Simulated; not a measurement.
# Al2O3 (R-3c): Se_O, q = 0

How does the lattice of Al2O3 (R-3c) respond to Se_O at charge 0, and which states lie at the filling edge? The model is a cell of 80 host atoms with 1 O taken out and 1 Se put in.

Program: an electronic-structure code. Level of theory: plane-wave PAW DFT, PBEsol; relaxation and single points of a defect supercell. Results are calculated unless marked as measured.

### 1. Set-up

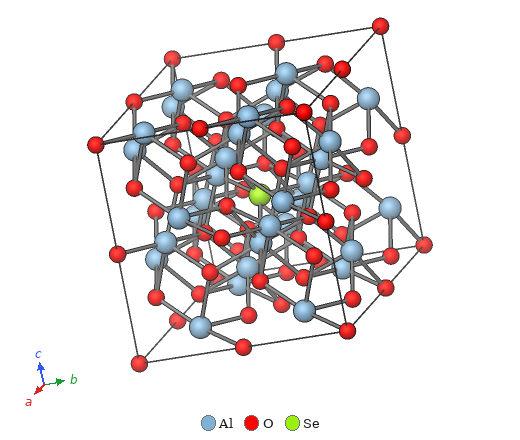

The cell as given, slightly off an axis (aluminium light blue, oxygen red, selenium green). Bonds to atoms that aren't drawn are left out. Some periodic images of atoms are drawn too.

The cell holds 80 atoms: 32 Al, 47 O and 1 Se. Its edges and angles: a = 10.278 Å, b = 10.278 Å, c = 10.278 Å, α = 55.3°, β = 55.3°, γ = 55.3°. It derives from Al2O3 (space group R-3c). Nearest the centre at fractional (0.625, 0.278, 0.472): Se49 at 0.00 Å, Al2 at 1.86 Å, Al41 at 1.86 Å, Al53 at 1.97 Å, Al54 at 1.97 Å, O16 at 2.53 Å, O80 at 2.53 Å, O58 at 2.62 Å.

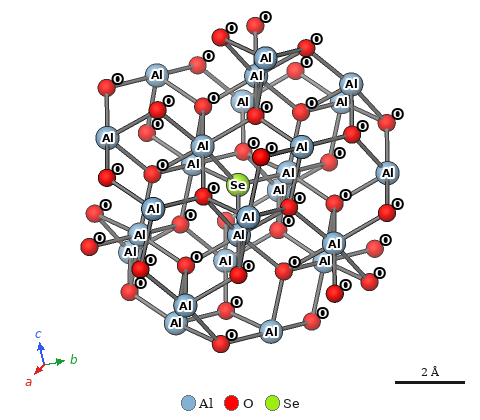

The atoms within 5 Å of the centre.

The host's dielectric constants go in as inputs: (3.29, 3.29, 3.26) for the electrons alone, (9.66, 9.66, 11.75) with the ions, from a response run on this crystal (DFPT, PBEsol) at that run's own cell.

The cell's shortest repeat is 9.5 Å.

### 2. Geometry, PBEsol

Each atom starts 0.05 Å or so off its site in a random direction: a symmetric start keeps its symmetry, and would miss off-centre moves and Jahn–Teller distortions. Forces are taken at one point at (¼, ¼, ¼).

The input, q0.relax/input.yaml:

```yaml
crystal:
  lattice:
    - [4.77330533, 2.75586912, 8.67524507]
    - [-4.77330533, 2.75586912, 8.67524507]
    - [0.0, -5.51173823, 8.67524507]
  atoms:
    - { symbol: Al, position: [0.3239766, 0.3239766, 0.3239766] }
    - { symbol: Al, position: [0.4260234, 0.4260234, 0.4260234] }
    - { symbol: Al, position: [0.0739766, 0.0739766, 0.0739766] }
    - { symbol: Al, position: [0.1760234, 0.1760234, 0.1760234] }
    - { symbol: O, position: [0.22208415, 0.02791585, 0.375] }
    - { symbol: O, position: [0.47208415, 0.125, 0.27791585] }
    - { symbol: O, position: [0.02791585, 0.375, 0.22208415] }
    - { symbol: O, position: [0.375, 0.22208415, 0.02791585] }
    - { symbol: O, position: [0.125, 0.27791585, 0.47208415] }
    - { symbol: O, position: [0.27791585, 0.47208415, 0.125] }
    - { symbol: Al, position: [0.3239766, 0.3239766, 0.8239766] }
    - { symbol: Al, position: [0.4260234, 0.4260234, 0.9260234] }
    - { symbol: Al, position: [0.0739766, 0.0739766, 0.5739766] }
    - { symbol: Al, position: [0.1760234, 0.1760234, 0.6760234] }
    - { symbol: O, position: [0.22208415, 0.02791585, 0.875] }
    - { symbol: O, position: [0.47208415, 0.125, 0.77791585] }
    - { symbol: O, position: [0.02791585, 0.375, 0.72208415] }
    - { symbol: O, position: [0.375, 0.22208415, 0.52791585] }
    - { symbol: O, position: [0.125, 0.27791585, 0.97208415] }
    - { symbol: O, position: [0.27791585, 0.47208415, 0.625] }
    - { symbol: Al, position: [0.3239766, 0.8239766, 0.3239766] }
    - { symbol: Al, position: [0.4260234, 0.9260234, 0.4260234] }
    - { symbol: Al, position: [0.0739766, 0.5739766, 0.0739766] }
    - { symbol: Al, position: [0.1760234, 0.6760234, 0.1760234] }
    - { symbol: O, position: [0.22208415, 0.52791585, 0.375] }
    - { symbol: O, position: [0.47208415, 0.625, 0.27791585] }
    - { symbol: O, position: [0.02791585, 0.875, 0.22208415] }
    - { symbol: O, position: [0.375, 0.72208415, 0.02791585] }
    - { symbol: O, position: [0.125, 0.77791585, 0.47208415] }
    - { symbol: O, position: [0.27791585, 0.97208415, 0.125] }
    - { symbol: Al, position: [0.3239766, 0.8239766, 0.8239766] }
    - { symbol: Al, position: [0.4260234, 0.9260234, 0.9260234] }
    - { symbol: Al, position: [0.0739766, 0.5739766, 0.5739766] }
    - { symbol: Al, position: [0.1760234, 0.6760234, 0.6760234] }
    - { symbol: O, position: [0.22208415, 0.52791585, 0.875] }
    - { symbol: O, position: [0.47208415, 0.625, 0.77791585] }
    - { symbol: O, position: [0.02791585, 0.875, 0.72208415] }
    - { symbol: O, position: [0.375, 0.72208415, 0.52791585] }
    - { symbol: O, position: [0.125, 0.77791585, 0.97208415] }
    - { symbol: O, position: [0.27791585, 0.97208415, 0.625] }
    - { symbol: Al, position: [0.8239766, 0.3239766, 0.3239766] }
    - { symbol: Al, position: [0.9260234, 0.4260234, 0.4260234] }
    - { symbol: Al, position: [0.5739766, 0.0739766, 0.0739766] }
    - { symbol: Al, position: [0.6760234, 0.1760234, 0.1760234] }
    - { symbol: O, position: [0.72208415, 0.02791585, 0.375] }
    - { symbol: O, position: [0.97208415, 0.125, 0.27791585] }
    - { symbol: O, position: [0.52791585, 0.375, 0.22208415] }
    - { symbol: O, position: [0.875, 0.22208415, 0.02791585] }
    - { symbol: Se, position: [0.625, 0.27791585, 0.47208415] }
    - { symbol: O, position: [0.77791585, 0.47208415, 0.125] }
    - { symbol: Al, position: [0.8239766, 0.3239766, 0.8239766] }
    - { symbol: Al, position: [0.9260234, 0.4260234, 0.9260234] }
    - { symbol: Al, position: [0.5739766, 0.0739766, 0.5739766] }
    - { symbol: Al, position: [0.6760234, 0.1760234, 0.6760234] }
    - { symbol: O, position: [0.72208415, 0.02791585, 0.875] }
    - { symbol: O, position: [0.97208415, 0.125, 0.77791585] }
    - { symbol: O, position: [0.52791585, 0.375, 0.72208415] }
    - { symbol: O, position: [0.875, 0.22208415, 0.52791585] }
    - { symbol: O, position: [0.625, 0.27791585, 0.97208415] }
    - { symbol: O, position: [0.77791585, 0.47208415, 0.625] }
    - { symbol: Al, position: [0.8239766, 0.8239766, 0.3239766] }
    - { symbol: Al, position: [0.9260234, 0.9260234, 0.4260234] }
    - { symbol: Al, position: [0.5739766, 0.5739766, 0.0739766] }
    - { symbol: Al, position: [0.6760234, 0.6760234, 0.1760234] }
    - { symbol: O, position: [0.72208415, 0.52791585, 0.375] }
    - { symbol: O, position: [0.97208415, 0.625, 0.27791585] }
    - { symbol: O, position: [0.52791585, 0.875, 0.22208415] }
    - { symbol: O, position: [0.875, 0.72208415, 0.02791585] }
    - { symbol: O, position: [0.625, 0.77791585, 0.47208415] }
    - { symbol: O, position: [0.77791585, 0.97208415, 0.125] }
    - { symbol: Al, position: [0.8239766, 0.8239766, 0.8239766] }
    - { symbol: Al, position: [0.9260234, 0.9260234, 0.9260234] }
    - { symbol: Al, position: [0.5739766, 0.5739766, 0.5739766] }
    - { symbol: Al, position: [0.6760234, 0.6760234, 0.6760234] }
    - { symbol: O, position: [0.72208415, 0.52791585, 0.875] }
    - { symbol: O, position: [0.97208415, 0.625, 0.77791585] }
    - { symbol: O, position: [0.52791585, 0.875, 0.72208415] }
    - { symbol: O, position: [0.875, 0.72208415, 0.52791585] }
    - { symbol: O, position: [0.625, 0.77791585, 0.97208415] }
    - { symbol: O, position: [0.77791585, 0.97208415, 0.625] }
  host:
    repeats: [2, 2, 2]
    atoms:
      - { symbol: Al, position: [0.6479532, 0.6479532, 0.6479532] }
      - { symbol: Al, position: [0.8520468, 0.8520468, 0.8520468] }
      # ... 8 more atoms of the perfect host
basis:
  ecutwfc: 420
  xc_grid: 2
hamiltonian:
  xc: pbesol
  pseudopotentials: { kind: paw, paw: { folder: soft_1 }, xc_functional: pbe }
kpoints:
  mp_grid: { grid: [1, 1, 1], shift: [0.25, 0.25, 0.25] }
scf:
  occupations: { method: fixed }
  max_iter: 60
output:
  forces: true
  charged_corrections:
    epsilon: [3.29, 3.29, 3.26]
    static_epsilon: [9.66, 9.66, 11.75]
    defect_position: [0.625, 0.277916, 0.472084]
relax:
  f_tol: 0.02
  max_steps: 80
  random_displacement: { amplitude: 0.05, seed: 6897 }
checkpoint:
  write: "../q0.relax.run"
  compress: false
  write_wavefunctions: true
  write_every: 100000
```

Command:

```bash
$ dft run input.yaml --threads 4 --pin off --max-ram 7536MiB --backend cpu --events-out ev --progress --plain --runs-dir out
```

Numbers of over 12 decimals in the logs are rounded to 6 here.

Output:

```text
[... repeated set-up lines and file paths are left out, and long positions are rounded to six places ...]
Engine: dft, aarch64-unknown-linux-gnu
Pseudopotentials: kind: paw
Pseudopotential: Al, paw, valence charge 3, recommended cutoff 420 eV (normal), soft_1/Al.paw
Pseudopotential: O, paw, valence charge 6, recommended cutoff 420 eV (normal), soft_1/O.paw
Pseudopotential: Se, paw, valence charge 16, recommended cutoff 420 eV (normal), soft_1/Se.paw
Functional definition: PBEsol
  exchange = pbesol_x
  correlation = pbesol_c
Crystal: 80 atoms, lattice volume = 684.717 Å³
Basis set: ecut = 420 eV, 13355 PW (Γ), exchange–correlation on 144×144×144 points (8 copies of the dense FFT grid, shifted against one another)
Bands: 277, of which v1, the nominal top of the filled ones, is band 197 counted from 1 (196 counted from 0)
Symmetry: 1 space group operations
k-points: 1
Non-local potential: Al, projectors of the file, l = 0: 2, l = 1: 2, l = 2: 1
Non-local potential: O, projectors of the file, l = 0: 2, l = 1: 2, l = 2: 1
Non-local potential: Se, projectors of the file, l = 0: 2, l = 1: 2, l = 2: 3, l = 3: 1
PAW form: soft (Blöchl's): semilocal exchange-correlation on the pseudo side does not see the compensation charge
PAW frozen core: Al, regenerated for the run's functional, and the local potential with it (the file was generated under x = pbe(κ = 0.804, μ = 0.219515), c = pbe(β = 0.066725))
PAW frozen core: O, regenerated for the run's functional, and the local potential with it (the file was generated under x = pbe(κ = 0.804, μ = 0.219515), c = pbe(β = 0.066725))
PAW frozen core: Se, regenerated for the run's functional, and the local potential with it (the file was generated under x = pbe(κ = 0.804, μ = 0.219515), c = pbe(β = 0.066725))
PAW one-centre angular grid: Al, 110 points (default); XC on 64 Gauss nodes
PAW one-centre angular grid: O, 110 points (default); XC on 64 Gauss nodes
PAW one-centre angular grid: Se, 590 points (default); XC on 64 Gauss nodes
Initial density: superposition of atomic densities (chi_scale 0.1, normalization cell, long waves kept (reshape's long-wave potential 0.50 eV rms))
Initial wavefunctions: pseudopotential atomic-orbital guess
Functional: x = pbesol(κ = 0.804, μ = 0.123457), c = pbesol(β = 0.046)
SCF iter   1: F=—  HF=-48708.617633 eV  |F-HF|=—  |Δ(HF+E_count)|=         —  Δρ=1.15e-1  dr2=9.42e1  ethr=3.10e-3  ⟨swp⟩=5.0  Hψ=901  notcnv=0  defer=77
preconditioner: auto → Resta (q_TF=auto, 2.488 Å⁻¹)  ε∞=3.3  [insulator: Δε(μ)=6.718 eV  Ē_g=18.142 eV  n_scr=174 (ndim 8)  ℏωp=27.8 eV  f_vac=0.000  ε∞_Penn≈3.3]
SCF iter   2: F=—  HF=-48682.721396 eV  |F-HF|=—  |Δ(HF+E_count)|=    2.59e1  Δρ=4.21e-2  dr2=9.72e0  ethr=3.10e-3  ⟨swp⟩=5.0  Hψ=499  notcnv=0  defer=75
SCF iter   3: F=—  HF=-48680.099013 eV  |F-HF|=—  |Δ(HF+E_count)|=    2.62e0  Δρ=1.92e-2  dr2=1.97e0  ethr=2.47e-3  ⟨swp⟩=3.0  Hψ=362  notcnv=0  defer=76
SCF iter   4: F=—  HF=-48679.650367 eV  |F-HF|=—  |Δ(HF+E_count)|=   4.49e-1  Δρ=2.49e-3  dr2=2.86e-2  ethr=5.00e-4  ⟨swp⟩=2.0  Hψ=488  notcnv=0  defer=78
SCF iter   5: F=—  HF=-48679.659087 eV  |F-HF|=—  |Δ(HF+E_count)|=   8.72e-3  Δρ=1.33e-3  dr2=8.65e-3  ethr=7.27e-6  ⟨swp⟩=3.0  Hψ=404  notcnv=0  defer=78
SCF iter   6: F=—  HF=-48679.656732 eV  |F-HF|=—  |Δ(HF+E_count)|=   2.36e-3  Δρ=2.53e-4  dr2=3.66e-4  ethr=2.19e-6  ⟨swp⟩=2.0  Hψ=476  notcnv=0  defer=78
SCF iter   7: F=—  HF=-48679.656879 eV  |F-HF|=—  |Δ(HF+E_count)|=   1.47e-4  Δρ=8.46e-5  dr2=4.46e-5  ethr=9.28e-8  ⟨swp⟩=2.0  Hψ=400  notcnv=0  defer=78
SCF iter   8: F=-48679.656887 eV  HF=-48679.656894 eV  |F-HF|=6.81e-6  |Δ(HF+E_count)|=   1.45e-5  Δρ=4.32e-5  dr2=9.81e-6  ethr=2.54e-9  ⟨swp⟩=4.0  Hψ=872  notcnv=0
SCF 1 converged in 8 iterations: F = -48679.656887 eV  dr2 = 9.81e-6
  greatest PAW one-centre occupation: 1.000 electrons in one spin orbital (limit 2), on the Se atom at site 48 (counted from 0), in its partial waves of l = 2
relax step   1: F+E_penalty+E_count = -48679.65688692 eV  Δ(F+E_penalty+E_count) = +0.000e0 eV  max|allowed force component| = 1.062e1 eV/Å  Δτ_max = 0.0000 Å  (8 SCF iters, dr2 threshold 1.00e-5 eV, accepted)
[... the SCF cycles and remarks between the steps are left out from here to the last step ...]
relax step   2: F+E_penalty+E_count = -48685.27614211 eV  Δ(F+E_penalty+E_count) = -5.619e0 eV  max|allowed force component| = 3.932e0 eV/Å  Δτ_max = 0.1948 Å  (6 SCF iters, dr2 threshold 1.00e-4 eV, accepted)
relax step   3: F+E_penalty+E_count = -48687.63534813 eV  Δ(F+E_penalty+E_count) = -2.359e0 eV  max|allowed force component| = 4.976e-1 eV/Å  Δτ_max = 0.2000 Å  (6 SCF iters, dr2 threshold 1.00e-4 eV, accepted)
relax step   4: F+E_penalty+E_count = -48687.72338399 eV  Δ(F+E_penalty+E_count) = -8.804e-2 eV  max|allowed force component| = 1.477e-1 eV/Å  Δτ_max = 0.0470 Å  (5 SCF iters, dr2 threshold 1.55e-5 eV, accepted)
relax step   5: F+E_penalty+E_count = -48687.72674861 eV  Δ(F+E_penalty+E_count) = -3.365e-3 eV  max|allowed force component| = 1.479e-2 eV/Å  Δτ_max = 0.0063 Å  (5 SCF iters, dr2 threshold 1.36e-6 eV, accepted)
iter 1 solved again at ethr=4.48e-11 eV; its pass at ethr=3.10e-3 eV (dr2=1.77e-7 eV) is discarded
SCF iter   1: F=—  HF=-48687.726737 eV  |F-HF|=—  |Δ(HF+E_count)|=         —  Δρ=5.57e-6  dr2=1.76e-7  ethr=4.48e-11  ⟨swp⟩=1.0  Hψ=629  notcnv=0  defer=76
SCF iter   2: F=-48687.726749 eV  HF=-48687.726749 eV  |F-HF|=7.88e-9  |Δ(HF+E_count)|=   1.12e-5  Δρ=2.42e-6  dr2=4.18e-8  ethr=2.54e-11  ⟨swp⟩=2.0  Hψ=827  notcnv=0
SCF 6 converged in 2 iterations: F = -48687.726749 eV  dr2 = 4.18e-8
relax step   6: F+E_penalty+E_count = -48687.72674867 eV  Δ(F+E_penalty+E_count) = -5.512e-8 eV  max|allowed force component| = 1.480e-2 eV/Å  Δτ_max = 0.0000 Å  (2 SCF iters, accepted)
NSCF: frozen V_eff on 1 k-points
the band table was solved once a step of the walk had ended and its energy, with any forces and stress, was formed, with the checks that follow a solve (1399 applications of the Hamiltonian). They found nothing against the state; [...]
SCF converged after 2 iterations
Free energy (F): -48687.726749 eV
Harris-Foulkes:  -48687.726749 eV  (|F-HF|=7.88e-9)
Internal energy: -48687.726749 eV  (E = F + TS)
E sigma→0 (E₀):  -48687.726749 eV
Fermi energy:    9.450740 eV
--- Per-component energies (eV) ---
  E_band       = 213.170105
  E_kinetic    = 9066.323395
  E_local      = -17942.050929  (includes V_loc(G=0)·N_el)
  E_nonlocal   = 2425.990020
  E_hartree    = 7231.318233
  E_xc         = -4704.932778
  E_vxc        = -5428.047058  (∫ρ·V_xc dr)
  E_paw        = -24110.094017  (= ΣΔE_a)
  E_vpaw       = -2371.719385  (= ΣTr[D̂ρ^β])
  E_aug_tail   = 0.036910  (compensation charges beyond the density's cutoff)
  E_ewald      = -20657.597018
  E_core_change = 3.279434  (= ΣΔE_core)
  E_smearing   = -0.000000  (= −TS)
  E_closure    = -0.000000  (closes the sum)
  Σ components = -48687.726749   (vs F -48687.726749, Δ=0.00e0)
--- Forces (eV/Å), atoms counted from 1 ---
  atom   1  Al     0.00253684    -0.00075791    -0.00212250
  atom   2  Al    -0.00274512     0.00443575    -0.00094738
  [... 13 atoms left out ...]
  atom  16  O      0.00404313     0.00335365     0.00422038
  [... 1 atom left out ...]
  atom  18  O     -0.00204654     0.00191811     0.00295404
  [... 22 atoms left out ...]
  atom  41  Al    -0.00261667     0.00438981     0.00031069
  [... 3 atoms left out ...]
  atom  45  O     -0.00793885    -0.00266349     0.00986052
  [... 3 atoms left out ...]
  atom  49  Se    -0.00683421     0.01421411     0.00055641
  [... 3 atoms left out ...]
  atom  53  Al     0.00876479    -0.01326698    -0.01330631
  atom  54  Al     0.00567253    -0.01403071     0.00737713
  [... 3 atoms left out ...]
  atom  58  O     -0.00135217     0.00401089    -0.00351604
  [... 21 atoms left out ...]
  atom  80  O     -0.00475525     0.00009503    -0.00091347
  max |Σ_I F_I| component: 2.90e-6 eV/Å
--- Band table (eV) ---
  k-point 0: bands = ["-35.8929", "-35.8865", "-35.8381", "-35.8227", [... 269 left out ...] "20.7378", "20.7689", "20.8507", "20.9086"]
--- Relaxed structure (6 steps of the walk, 6 accepted, 0 SCFs on fresh bases) ---
  F+E_penalty+E_count = -48687.72674867 eV   max|allowed force component| = 1.480e-2 eV/Å
  atoms:
    - { symbol: Al, position: [0.322152, 0.320373, 0.323161] }
    - { symbol: Al, position: [0.387123, 0.457955, 0.417745] }
    [... 13 atoms left out ...]
    - { symbol: O, position: [0.468457, 0.119352, 0.785651] }
    [... 1 atom left out ...]
    - { symbol: O, position: [0.364834, 0.222061, 0.528715] }
    [... 22 atoms left out ...]
    - { symbol: Al, position: [0.862752, 0.332773, 0.292480] }
    [... 3 atoms left out ...]
    - { symbol: O, position: [0.720059, 0.021445, 0.377847] }
    [... 3 atoms left out ...]
    - { symbol: Se, position: [0.624935, 0.294578, 0.455950] }
    [... 3 atoms left out ...]
    - { symbol: Al, position: [0.562431, 0.062887, 0.582690] }
    - { symbol: Al, position: [0.687495, 0.167846, 0.687610] }
    [... 3 atoms left out ...]
    - { symbol: O, position: [0.885062, 0.221763, 0.528455] }
    [... 21 atoms left out ...]
    - { symbol: O, position: [0.781376, 0.964836, 0.631161] }
```

The job ended after 53 s (4 threads of Arm Neoverse V1, shared host; peak memory 1.4 GiB; 3.3 min of CPU time).

The steps of the relaxation:

```csv
step,energy less that of the first step (eV),largest force component (eV/Å)
1,0.0000,10.6182
2,-5.6193,3.9318
3,-7.9785,0.4976
4,-8.0665,0.1477
5,-8.0699,0.0148
6,-8.0699,0.0148
```

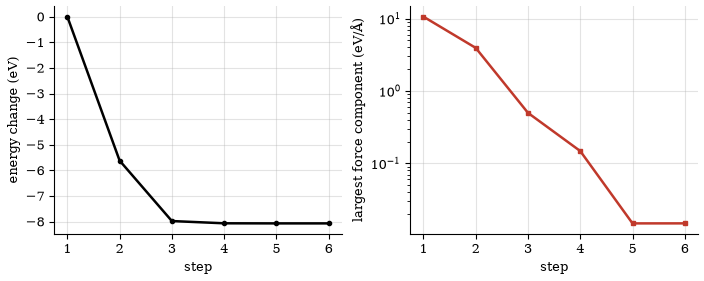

Energy and largest force along the relaxation.

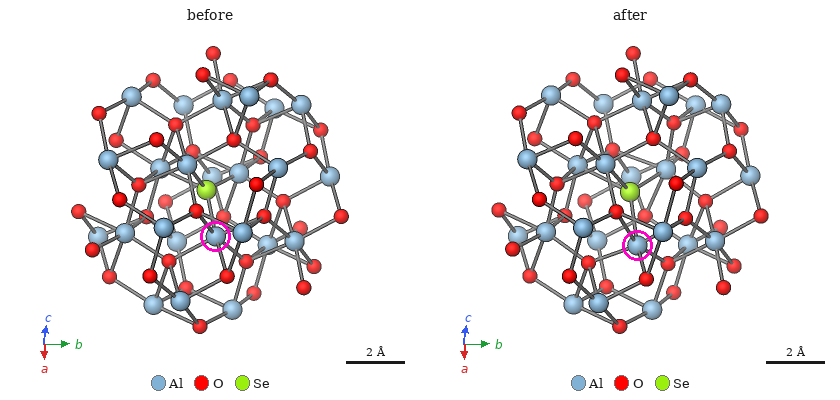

Before and after: the atoms that start within 5 Å of the centre. Al41, which moves most, is ringed if it is among them.

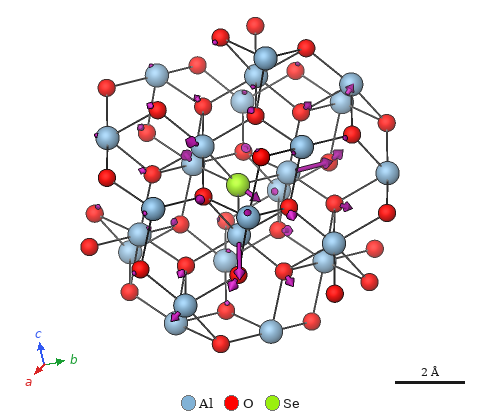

Displacements in the relaxation from the typed sites near the centre, exaggerated, the mean shift taken out; the longest in the cell stands for 0.36 Å.

The atoms that moved most (Å, from the sites as typed, ahead of the random displacement, the mean shift of all atoms taken out):

```
atom      dx      dy      dz  length
Al41   0.145   0.305   0.136   0.364
 Al2  -0.336   0.027  -0.136   0.364
Al54   0.096  -0.055   0.125   0.167
Al53   0.000  -0.110  -0.125   0.166
Se49  -0.078   0.135   0.000   0.156
 O25  -0.121  -0.048  -0.067   0.147
  O7   0.102   0.081   0.067   0.147
 O65   0.023   0.092   0.086   0.128
```

The largest force component ends at 0.0148 eV/Å, within the tolerance of 0.02 eV/Å. The energy fell by 8.07 eV, counted from the randomly displaced start.

Neighbours of Se49 at the end:

```
atom  distance (Å)
 Al2         2.150
Al41         2.150
Al53         2.245
Al54         2.245
 O16         2.733
 O80         2.733
 O65         2.753
 O47         2.753
 O58         2.760
 O18         2.760
```

[end of part 1 of 2]

[Logs are printed without paths, hosts, clocks, repeated set-up lines and the standing remarks that a program may print on its own settings, such as how far it seeks lower states.]

[Hosts, paths, dates, database ids (printed as entryN), source tags and the programs' standing remarks are cut or masked in the printed files.]

[A defect's name tells the site on which it was built; relaxed atoms can leave that site.]

[For some hosts the program warned that the k-mesh of the response run may be too coarse for force constants and the static dielectric constant; such warnings are not shown here.]
